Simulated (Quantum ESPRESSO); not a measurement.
# Where the states of a Be(001) film live

A slab of Be (space group P6₃/mmc) with (001) faces, 8 atomic planes thick (a = 2.285 Å in the plane). Left: states weighed by their share in the top layers of the slab and the vacuum above. Right: by their share in a slice in the middle. Computed with PBEsol in Quantum ESPRESSO (a plane-wave cutoff of 544 eV and 18 × 18 × 1 k-points). Zero is the Fermi level.

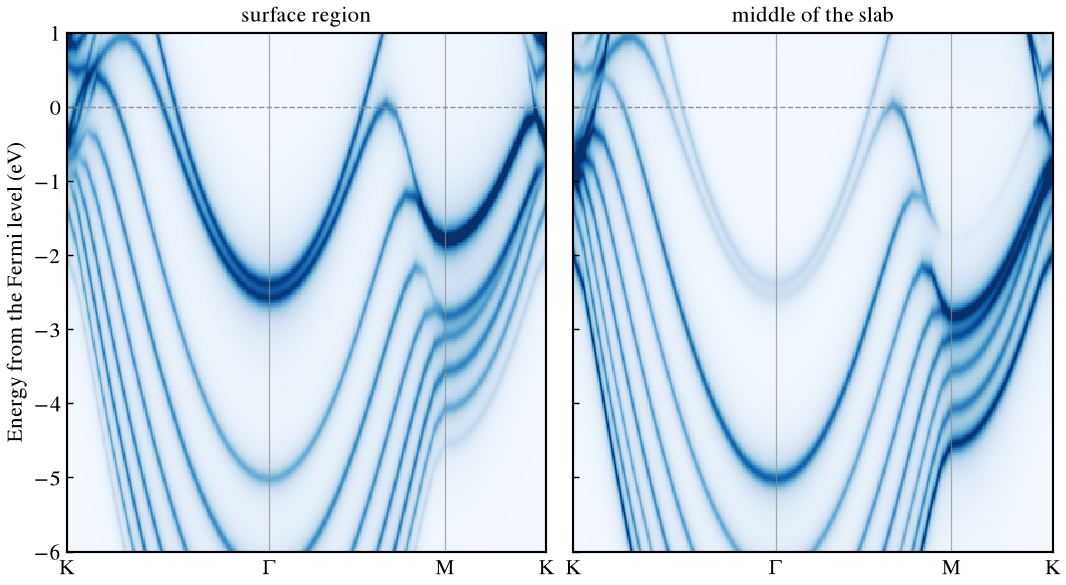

Of the levels at the labelled points, these lie mostly in the outer regions and hardly in the middle one:

| point | energy (eV) | weight in the two outer regions (%) | weight in the middle region (%) |
| --- | --- | --- | --- |
| K | 0.86 | 100 | 0 |
| M | −1.80 | 97 | 1 |
| K | −0.46 | 87 | 1 |

That is how surface states and resonances show up in a slab. With only 8 planes, though, a film level with a node in the middle can look much the same. For comparison, half of all levels shown have more than 52 % of their weight in the outer regions and more than 36 % in the middle one. In a film of 8 planes other surface states can reach the middle too and so miss this list.

For this picture levels are drawn 180 meV wide (full width at half height), and joined by number between the computed points, so a crossing can look like a narrow gap; dark means much weight. Each panel has its own colour scale. Spin–orbit coupling is left out.

Wall times in the study that this comes from, which may hold more runs than are used here (Quantum ESPRESSO's pw.x, PBEsol, Be, 8 atoms, cutoff 544.2 eV), all on 4 MPI ranks of Intel Xeon at 2.50GHz (Skylake/Cascade Lake), shared host:

| run | k-mesh | wall time |
| --- | --- | --- |
| SCF | 18×18×1 | 75 s |
| bands at fixed density | – | 39 s |

Each time is that of one step. Some steps read the files of earlier runs, which need not all be listed here.

[This study's Quantum ESPRESSO runs used version 7.5.]
